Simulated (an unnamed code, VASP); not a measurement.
## NbC (Niobocarbide) in two plane-wave programs

One calculation is typed for both programs; each brings its own data sets and cutoff. How far apart do they land?

Method: plane waves, with VASP 6.6.1 beside it; relaxation of cell and atoms at LDA, in the unnamed code.

### 1. The starting structure

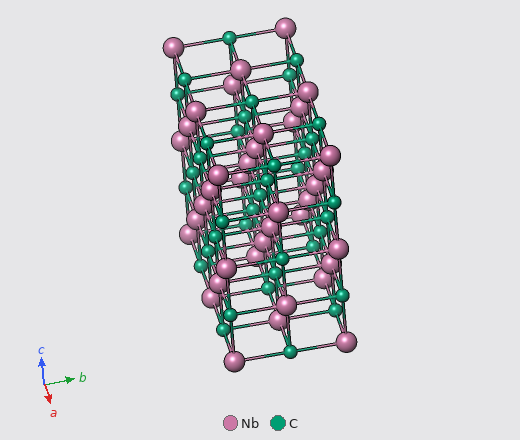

The cell as given, from a free direction (niobium pink, carbon teal). 2×1×2 cells are drawn. This picture shows the conventional cell, with its axes. Some periodic images of atoms are drawn too.

### 2. VASP: relaxation of cell and atoms, LDA

The relaxed volume is the usual yardstick between codes: its relative difference is about their pressure difference at one cell divided by the bulk modulus.

Lines of VASP's logs that name or quote its potential files are left out.

INCAR reads:

```
SYSTEM = NbC
PREC = Accurate
ENCUT = 520
EDIFF = 1E-06
NELM = 120
ISMEAR = 0
SIGMA = 0.05
LREAL = .FALSE.
ALGO = Normal
GGA = CA
NBANDS = 13
LORBIT = 11
LWAVE = .FALSE.
LCHARG = .FALSE.
KPAR = 4
IBRION = 2
NSW = 40
ISIF = 3
EDIFFG = -0.02
POTIM = 0.4
```

POSCAR reads:

```
NbC
1.0
    0.0000000000      2.2345500000      2.2345500000
    2.2345500000      0.0000000000      2.2345500000
    2.2345500000      2.2345500000      0.0000000000
Nb C
1 1
Direct
    0.0000000000      0.0000000000      0.0000000000
    0.5000000000      0.5000000000      0.5000000000
```

KPOINTS reads:

```
Automatic mesh
0
Gamma
7 7 7
0 0 0
```

PAW data sets: Nb_pv and C (LDA family, release 64).

Command:

```bash
$ mpirun -np 4 vasp_std
```

Numbers of over 12 decimals in the logs are rounded to 6 here.

Log:

```text
[banner, memory and clock lines left out]
running    4 mpi-ranks, on    1 nodes
 distrk:  each k-point on    1 cores,    4 groups
 distr:  one band on    1 cores,    1 groups

 POSCAR found type information on POSCAR NbC
 POSCAR found :  2 types and       2 ions
 LDA part: xc-table for (Slater(with rela. corr.)+CA(PZ))
 , standard interpolation
 POSCAR, INCAR and KPOINTS ok, starting setup
 FFT: planning ... GRIDC
 FFT: planning ... GRID_SOFT
 FFT: planning ... GRID
 WAVECAR not read
 entering main loop
       N       E                     dE             d eps       ncg     rms          rms(c)
DAV:   1     0.955336375151E+02    0.95534E+02   -0.74027E+03   528   0.117E+03
DAV:   2    -0.199043009618E+02   -0.11544E+03   -0.10822E+03   530   0.362E+02
DAV:   3    -0.259438563755E+02   -0.60396E+01   -0.57997E+01   670   0.694E+01
DAV:   4    -0.261505215827E+02   -0.20667E+00   -0.20644E+00   555   0.126E+01
DAV:   5    -0.261553032862E+02   -0.47817E-02   -0.47813E-02   679   0.186E+00    0.319E+01
DAV:   6    -0.225291104650E+02    0.36262E+01   -0.11338E+01   806   0.381E+01    0.965E+00
DAV:   7    -0.223879237328E+02    0.14119E+00   -0.60722E-01   713   0.793E+00    0.812E+00
DAV:   8    -0.223486239518E+02    0.39300E-01   -0.12798E-01   758   0.362E+00    0.244E+00
DAV:   9    -0.223429859283E+02    0.56380E-02   -0.88754E-03   576   0.816E-01    0.319E-01
DAV:  10    -0.223427341673E+02    0.25176E-03   -0.96411E-04   777   0.352E-01    0.917E-02
DAV:  11    -0.223427267450E+02    0.74222E-05   -0.34388E-05   689   0.597E-02    0.135E-02
DAV:  12    -0.223427265621E+02    0.18292E-06   -0.58217E-07   390   0.811E-03
   1 F= -.22342727E+02 E0= -.22341599E+02  d E =-.223427E+02
 curvature:   0.00 expect dE= 0.000E+00 dE for cont linesearch  0.000E+00
 trial: gam= 0.00000 g(F)=  0.144E-60 g(S)=  0.143E-01 ort = 0.000E+00 (trialstep = 0.100E+01)
 search vector abs. value=  0.143E-01
 bond charge predicted
       N       E                     dE             d eps       ncg     rms          rms(c)
DAV:   1    -0.223971733614E+02   -0.54447E-01   -0.14414E+00   530   0.154E+01    0.388E+00
DAV:   2    -0.223489501192E+02    0.48223E-01   -0.72353E-02   782   0.428E+00    0.105E+00
DAV:   3    -0.223392153923E+02    0.97347E-02   -0.15585E-02   628   0.118E+00    0.255E-01
DAV:   4    -0.223379928615E+02    0.12225E-02   -0.34578E-03   805   0.826E-01    0.277E-01
DAV:   5    -0.223380284180E+02   -0.35557E-04   -0.18350E-04   555   0.137E-01    0.624E-02
DAV:   6    -0.223380051636E+02    0.23254E-04   -0.55858E-05   625   0.682E-02    0.505E-03
DAV:   7    -0.223380050453E+02    0.11821E-06   -0.38240E-06   560   0.183E-02
   2 F= -.22338005E+02 E0= -.22336873E+02  d E =0.472152E-02
 trial-energy change:    0.004722  1 .order    0.004907   -0.014291    0.024104
 step:   0.3790(harm=  0.3722)  dis= 0.00000  next Energy=   -22.345445 (dE=-0.272E-02)
 bond charge predicted
       N       E                     dE             d eps       ncg     rms          rms(c)
DAV:   1    -0.223686381096E+02   -0.30633E-01   -0.56802E-01   525   0.989E+00    0.241E+00
DAV:   2    -0.223496985699E+02    0.18940E-01   -0.30010E-02   782   0.275E+00    0.633E-01
DAV:   3    -0.223460195315E+02    0.36790E-02   -0.61321E-03   600   0.665E-01    0.217E-01
DAV:   4    -0.223454569050E+02    0.56263E-03   -0.18017E-03   800   0.596E-01    0.173E-01
DAV:   5    -0.223454820528E+02   -0.25148E-04   -0.71088E-05   576   0.800E-02    0.256E-02
DAV:   6    -0.223454655897E+02    0.16463E-04   -0.43650E-05   620   0.590E-02    0.364E-03
DAV:   7    -0.223454656748E+02   -0.85120E-07   -0.33232E-06   525   0.159E-02
   3 F= -.22345466E+02 E0= -.22344337E+02  d E =-.273911E-02
 curvature:  -0.19 expect dE=-0.863E-07 dE for cont linesearch -0.863E-07
 trial: gam=-0.00566 g(F)=  0.539E-65 g(S)=  0.464E-06 ort = 0.814E-04 (trialstep = 0.876E+00)
 search vector abs. value=  0.115E-09
 reached required accuracy - stopping structural energy minimisation
```

Parts of OUTCAR (step 2):

```text
ion  position               nearest neighbor table
   1  0.000  0.000  0.000-   2 2.23   2 2.23   2 2.23   2 2.23   2 2.23   2 2.23
   2  0.500  0.500  0.500-   1 2.23   1 2.23   1 2.23   1 2.23   1 2.23   1 2.23

  LATTYP: Found a face centered cubic cell.
 ALAT       =     4.4691000000

 Subroutine GETGRP returns: Found 48 space group operations
 (whereof 48 operations were pure point group operations)

The static configuration has the point symmetry O_h .

 Found     20 irreducible k-points:

   k-points           NKPTS =     20   k-points in BZ     NKDIM =     20   number of bands    NBANDS=     13

   dimension x,y,z NGX =    24 NGY =   24 NGZ =   24
   dimension x,y,z NGXF=    48 NGYF=   48 NGZF=   48

   ENCUT  =  520.0 eV  38.22 Ry    6.18 a.u.   5.88  5.88  5.88*2*pi/ulx,y,z

   NELECT =      15.0000    total number of electrons

 k-points in reciprocal lattice and weights: Automatic mesh
   0.00000000  0.00000000  0.00000000       0.003
   0.14285714  0.00000000  0.00000000       0.023
   0.28571429  0.00000000  0.00000000       0.023
   0.42857143  0.00000000  0.00000000       0.023
   0.14285714  0.14285714  0.00000000       0.017
   0.28571429  0.14285714  0.00000000       0.070
   0.42857143  0.14285714  0.00000000       0.070
  -0.42857143  0.14285714  0.00000000       0.070
  -0.28571429  0.14285714  0.00000000       0.070
[...]
-0.42857143  0.42857143  0.14285714       0.070
  -0.28571429  0.42857143  0.14285714       0.070

 average (electrostatic) potential at core
       1 -33.6427       2 -51.4962

 E-fermi :   7.7295

 k-point     1 :       0.0000    0.0000    0.0000
  band No.  band energies     occupation
    ...
      6       6.1811      2.00000
      7       6.1811      2.00000
      8       7.5406      2.00000
      9       7.5406      2.00000
     10       7.5406      2.00000
     11       7.8913      0.00000
     12       7.8913      0.00000
     13      15.4647      0.00000

 k-point     2 :       0.1429    0.0000    0.0000
  band No.  band energies     occupation
    ...
      5       4.6271      2.00000
      6       5.0560      2.00000
      7       5.0560      2.00000
      8       6.9021      2.00000
      9       6.9021      2.00000
     10       8.2280      0.00000
     11      10.6661      0.00000
     12      10.6661      0.00000
     13      16.2546      0.00000

 k-point     3 :       0.2857    0.0000    0.0000
  band No.  band energies     occupation
    ...
      3     -23.7918      2.00000
      4      -3.9501      2.00000
      5       2.3461      2.00000
      6       3.3675      2.00000
      7       3.3675      2.00000
      8       8.1337      0.00000
      9       8.1337      0.00000
     10       9.1388      0.00000
     11      13.7850      0.00000
     12      13.7850      0.00000
    ...

  Total       -0.0028296     -0.0028296     -0.0028296     -0.0000000      0.0000000     -0.0000000
  in kB       -0.2053921     -0.2053921     -0.2053921     -0.0000000      0.0000000     -0.0000000
  external PRESSURE =      -0.2053921 kB  Pullay stress =       0.0000000 kB

  energy-cutoff  :      520.00
  volume of cell :       22.07
      direct lattice vectors                 reciprocal lattice vectors
     0.000000000  2.226429949  2.226429949    -0.224574773  0.224574773  0.224574773
     2.226429949  0.000000000  2.226429949     0.224574773 -0.224574773  0.224574773
     2.226429949  2.226429949 -0.000000000     0.224574773  0.224574773 -0.224574773

 POSITION                                       TOTAL-FORCE (eV/Angst)
 -----------------------------------------------------------------------------------
      0.00000      0.00000      0.00000        -0.000000      0.000000     -0.000000
      2.22643      2.22643      2.22643         0.000000      0.000000      0.000000
 -----------------------------------------------------------------------------------
    total drift:                                0.000000     -0.000000     -0.000000

  FREE ENERGIE OF THE ION-ELECTRON SYSTEM (eV)
  ---------------------------------------------------
  free  energy   TOTEN  =       -22.3454656748 eV

  energy  without entropy=      -22.3432075092  energy(sigma->0) =      -22.34433659

 reached required accuracy - stopping structural energy minimisation

 total charge
# of ion       s       p       d       tot
------------------------------------------
    1        0.371   6.534   3.164  10.069
    2        0.870   1.550   0.000   2.420
--------------------------------------------------
tot          1.240   8.084   3.164  12.489

[... 3 further parts left out ...]
```

### 3. The unnamed code: relaxation of cell and atoms, LDA

The unnamed code runs on its default PAW (the set named soft_2) files.

The same cell, functional (in two slightly different forms), mesh and smearing now go to the unnamed code, which takes its cutoff from its data sets.

input.yaml reads:

```yaml
crystal:
  lattice:
    - [0.0, 2.23455, 2.23455]
    - [2.23455, 0.0, 2.23455]
    - [2.23455, 2.23455, 0.0]
  atoms:
    - { symbol: Nb, position: [0.0, 0.0, 0.0] }
    - { symbol: C, position: [0.5, 0.5, 0.5] }
hamiltonian:
  xc: lda
  pseudopotentials: { kind: paw }
kpoints:
  mp_grid: { grid: [7, 7, 7] }
scf:
  occupations: { method: gaussian, width: 0.05 }
relax:
  f_tol: 0.01
  max_steps: 60
  cell: { stress_tol: 0.05 }
output:
  forces: true
  stress: true
  write_density: true
  write_potential: true
  elf: true
  volumetric_format: npy
```

Command:

```bash
$ dft run input.yaml --threads 4 --pin off --max-ram 9216MiB --backend cpu --events-out ev --progress --plain --runs-dir out
```

Log:

```text
Engine: dft, x86_64-unknown-linux-gnu
Pseudopotentials: kind: paw
Pseudopotential: Nb, paw, valence charge 13, recommended cutoff 420 eV (normal), Nb.paw
Pseudopotential: C, paw, valence charge 4, recommended cutoff 420 eV (normal), C.paw
Functional definition: SPW92
  exchange = slater_x
  correlation = pw_c
Crystal: 2 atoms, lattice volume = 22.315 Å³
Basis set: ecut = 420 eV, 411 PW (Γ)
Bands: 13, of which v1, the nominal top of the filled ones, is band 9 counted from 1 (8 counted from 0)
Symmetry: 48 space group operations
Space group: Fm-3m (ITA 225), of the structure as read, at distance tolerance 2.8e-5 Å
k-points: 20 of 343
Non-local potential: Nb, projectors of the file, l = 0: 3, l = 1: 2, l = 2: 2, l = 3: 1
Non-local potential: C, projectors of the file, l = 0: 2, l = 1: 2, l = 2: 1
PAW form: soft (Blöchl's): semilocal exchange-correlation on the pseudo side does not see the compensation charge
PAW frozen core: Nb, regenerated for the run's functional, and the local potential with it (the file was generated under x = pbe(κ = 0.804, μ = 0.219515), c = pbe(β = 0.066725))
PAW frozen core: C, regenerated for the run's functional, and the local potential with it (the file was generated under x = pbe(κ = 0.804, μ = 0.219515), c = pbe(β = 0.066725))
PAW one-centre angular grid: Nb, 590 points (default); XC on 64 Gauss nodes
PAW one-centre angular grid: C, 110 points (default); XC on 64 Gauss nodes
Initial density: superposition of atomic densities (neutral atoms: chi_scale 0, normalization atom), corrected by the library's trained network
Initial wavefunctions: pseudopotential atomic-orbital guess
Functional: x = slater, c = lda
SCF iter   1: F=—  HF=-4686.819316 eV  |F-HF|=—  |Δ(HF+E_count)|=         —  Δρ=6.43e-3  dr2=2.93e-3  ethr=1.77e-3  ⟨swp⟩=5.2  Hψ=1375  notcnv=0
preconditioner: auto → none  [insulator: Δε(μ)=0.096 eV  Ē_g=9.322 eV  σ=0.050 eV  W_gap=0.59  n_scr=8 (ndim 8)  ℏωp=23.6 eV  f_vac=0.000  D(μ)=1.61/eV (n_scr^D=14)  ε∞_Penn≈7.4]
SCF iter   2: F=—  HF=-4686.818503 eV  |F-HF|=—  |Δ(HF+E_count)|=   8.13e-4  Δρ=3.05e-3  dr2=5.79e-4  ethr=1.72e-5  ⟨swp⟩=1.2  Hψ=442  notcnv=0
SCF iter   3: F=—  HF=-4686.818383 eV  |F-HF|=—  |Δ(HF+E_count)|=   1.20e-4  Δρ=1.32e-4  dr2=2.73e-6  ethr=3.40e-6  ⟨swp⟩=1.9  Hψ=370  notcnv=0
SCF iter   4: F=—  HF=-4686.818385 eV  |F-HF|=—  |Δ(HF+E_count)|=   1.59e-6  Δρ=3.06e-5  dr2=1.14e-7  ethr=1.61e-8  ⟨swp⟩=2.2  Hψ=404  notcnv=0
iter 5 did not close the SCF: its close was put off for the readings that it lacked (scf_convergence_deferred on its scf_iter line)
SCF iter   5: F=-4686.818385 eV  HF=-4686.818385 eV  |F-HF|=7.12e-9  |Δ(HF+E_count)|=   2.73e-8  Δρ=8.59e-6  dr2=1.02e-8  ethr=6.71e-10  ⟨swp⟩=2.0  Hψ=427  notcnv=0
SCF iter   6: F=-4686.818385 eV  HF=-4686.818385 eV  |F-HF|=2.55e-10  |Δ(HF+E_count)|=   4.29e-9  Δρ=1.55e-6  dr2=3.75e-10  ethr=6.03e-11  ⟨swp⟩=4.8  Hψ=1254  notcnv=0
SCF 1 converged in 6 iterations: F = -4686.818385 eV  dr2 = 3.75e-10
  greatest PAW one-centre occupation: 0.997 electrons in one spin orbital (limit 2), on the Nb atom at site 0 (counted from 0), in its partial waves of l = 0
relax step   1: F+E_penalty+E_count = -4686.81838456 eV  Δ(F+E_penalty+E_count) = +0.000e0 eV  max|allowed force component| = 3.155e-30 eV/Å  Δτ_max = 0.0000 Å  P = -8.926 GPa  Ω = 22.315 Å³  (6 SCF iters, dr2 threshold 1.00e-7 eV, accepted)
[...]
relax step   2: F+E_penalty+E_count = -4686.83227254 eV  Δ(F+E_penalty+E_count) = -1.389e-2 eV  max|allowed force component| = 2.071e-30 eV/Å  Δτ_max = 0.0000 Å  P = +5.380 GPa  Ω = 21.362 Å³  energy of the carried Pulay correction = +1.740e-3 eV  (6 SCF iters, dr2 threshold 2.00e-7 eV, accepted)
[...]
relax step   3: F+E_penalty+E_count = -4686.83714626 eV  Δ(F+E_penalty+E_count) = -4.874e-3 eV  max|allowed force component| = 1.413e-30 eV/Å  Δτ_max = 0.0000 Å  P = -0.232 GPa  Ω = 21.711 Å³  energy of the carried Pulay correction = +1.095e-3 eV  (6 SCF iters, dr2 threshold 2.00e-7 eV, accepted)
[...]
relax step   4: F+E_penalty+E_count = -4686.83718405 eV  Δ(F+E_penalty+E_count) = -3.779e-5 eV  max|allowed force component| = 8.152e-30 eV/Å  Δτ_max = 0.0000 Å  P = -0.006 GPa  Ω = 21.696 Å³  energy of the carried Pulay correction = +1.121e-3 eV  (6 SCF iters, dr2 threshold 1.35e-7 eV, accepted)
[...]
relax step   5: F+E_penalty+E_count = -4686.83625563 eV  Δ(F+E_penalty+E_count) = +9.284e-4 eV  max|allowed force component| = 8.152e-30 eV/Å  Δτ_max = 0.0000 Å  P = -0.072 GPa  Ω = 21.696 Å³  stress off target by 7.15e-2 GPa  SCF on the basis re-selected at this cell (its energy is not comparable with the rows above)  (8 SCF iters)
[...]
relax step   6: F+E_penalty+E_count = -4686.83626496 eV  Δ(F+E_penalty+E_count) = -9.333e-6 eV  max|allowed force component| = 1.157e-29 eV/Å  Δτ_max = 0.0000 Å  P = -0.000 GPa  Ω = 21.691 Å³  energy of the carried Pulay correction = +8.300e-6 eV  (7 SCF iters, accepted)
[...]
relax step   7: F+E_penalty+E_count = -4686.83626496 eV  Δ(F+E_penalty+E_count) = +2.728e-12 eV  max|allowed force component| = 1.643e-29 eV/Å  Δτ_max = 0.0000 Å  P = -0.000 GPa  Ω = 21.691 Å³  stress off target by 3.45e-4 GPa  SCF on the basis re-selected at this cell (its energy is not comparable with the rows above)  (7 SCF iters)
basis re-selected at this cell: Δ(F+E_penalty+E_count) = +2.728e-12 eV, ΔP = -0.000 GPa vs the last step (what re-selecting the basis moved, of the pressure what is left beyond the Pulay correction that the steps carried, after the strain that the cell walked since its last selection, with what the two solves' SCF thresholds leave and, on support functions, any second-order correction that the steps lacked; it is no  [...]
SCF converged after 7 iterations
Free energy (F): -4686.836265 eV
Harris-Foulkes:  -4686.836265 eV  (|F-HF|=2.73e-12)
Internal energy: -4686.834221 eV  (E = F + TS)
E sigma→0 (E₀):  -4686.835243 eV
Entropy (-TS):   -0.002044 eV (-1.022 meV/atom)
Fermi energy:    19.223533 eV
--- Per-component energies (eV) ---
  E_band       = -26.761341
  E_kinetic    = 487.317144
  E_local      = -688.735165  (includes V_loc(G=0)·N_el)
  E_nonlocal   = 149.480001
  E_hartree    = 208.517638
  E_xc         = -224.446254
  E_vxc        = -274.959476  (∫ρ·V_xc dr)
  E_paw        = -3055.698260  (= ΣΔE_a)
  E_vpaw       = -116.899147  (= ΣTr[D̂ρ^β])
  E_aug_tail   = 0.000023  (compensation charges beyond the density's cutoff)
  E_ewald      = -1563.757875
  E_core_change = 0.488527  (= ΣΔE_core)
  E_smearing   = -0.002044  (= −TS)
  E_closure    = 0.000000  (closes the sum)
  Σ components = -4686.836265   (vs F -4686.836265, Δ=0.00e0)
--- Forces (eV/Å), atoms counted from 1 ---
  atom   1  Nb    -0.00000000     0.00000000    -0.00000000
  atom   2  C      0.00000000    -0.00000000    -0.00000000
  max |Σ_I F_I| component: 2.18e-29 eV/Å
--- Stress (GPa, compression-positive) ---
       -0.000345       0.000000      -0.000000
        0.000000      -0.000345       0.000000
       -0.000000       0.000000      -0.000345
  P = ⅓ Tr σ = -0.0003 GPa (-0.003 kbar)
--- Band table (eV; the first three rows and the last of 20) ---
  k-point 0: bands = [... 5 lower, 17.7199, 17.7199, 17.7199, 18.8981, 18.8981, 18.8981, 19.4788, 19.4788]
  k-point 1: bands = [... 5 lower, 16.0959, 16.5224, 16.5224, 18.4379, 18.4379, 19.6575, 22.1797, 22.1797]
  k-point 2: bands = [... 5 lower, 13.8089, 14.8380, 14.8380, 19.6953, 19.6953, 20.5984, 25.3804, 25.3804]
  k-point 19: bands = [... 5 lower, 13.8475, 14.7487, 14.9550, 19.9939, 21.0926, 22.5761, 24.8956, 25.1504]
--- Relaxed structure (5 steps of the walk, 5 accepted, 2 SCFs on fresh bases) ---
  F+E_penalty+E_count = -4686.83626496 eV   max|allowed force component| = 1.643e-29 eV/Å   (the final SCF, on the basis selected at the relaxed cell)
  cell:  # Å, volume = 21.6914 Å³
    - [0, 2.213533, 2.213533]
    - [2.213533, 0, 2.213533]
    - [2.213533, 2.213533, 0]
  atoms:
    - { symbol: Nb, position: [0, 0, 0] }
    - { symbol: C, position: [0.500000, 0.500000, 0.500000] }
```

It took 2.6 s on 4 threads of AMD EPYC 7B13 (Zen 3), shared host; peak memory 0.36 GiB; 5.1 s of CPU time.

### 4. Comparison

Known differences besides the PAW data sets themselves: the two LDA forms differ slightly; both relaxations stop at a tolerance, which leaves soft axes loose, and VASP keeps its plane-wave basis; the data sets hold 17 valence electrons in the unnamed code (default PAW (the set named soft_2) files) and 15 in VASP; the cutoff is 420 eV in the unnamed code and 520 eV in VASP; the unnamed code makes its cores anew for this functional, VASP keeps those of its LDA data sets; the unnamed code adds a Pulay correction to the stress that steers its cell, VASP none. Total energies have different zeros and are not compared.

The two programs side by side:

```csv
quantity,unnamed code,VASP,difference
volume (Å³),21.69,22.07,-1.73 %
"edge a after relaxation, in the typed setting (Å)",3.130,3.149,-0.58 %
```

The walks stopped with 0.00 GPa left in the unnamed code and -0.02 GPa in VASP; each walk ends within a tolerance, so the volume difference is uncertain by about these residues over the bulk modulus, most in soft cells.

A further unnamed-code single point at VASP's end cell gives -5.62 GPa where VASP has -0.02 GPa.

### 5. Results

```
difference in volume (relaxation of cell and atoms, LDA) : -1.7 %
```

The difference in volume is -1.7 % (relaxation of cell and atoms, LDA), beyond the 1.2 % picked in this series as the mark of a large difference, as far as the stopping tolerances let one tell. A pressure difference of -5.59 GPa at VASP's end cell goes with -1.7 % of volume. How closely two codes agree says nothing of how well the functional describes the real material.

[Lines on the potential files, build, host, timing and source positions are cut from VASP's logs without a mark.]

[Logs are printed without paths, hosts, clocks, repeated set-up lines and the standing remarks that a program may print on its own settings, such as how far it seeks lower states.]

[Hosts, paths, dates, database ids (printed as entryN), source tags and the programs' standing remarks are cut or masked in the printed files.]
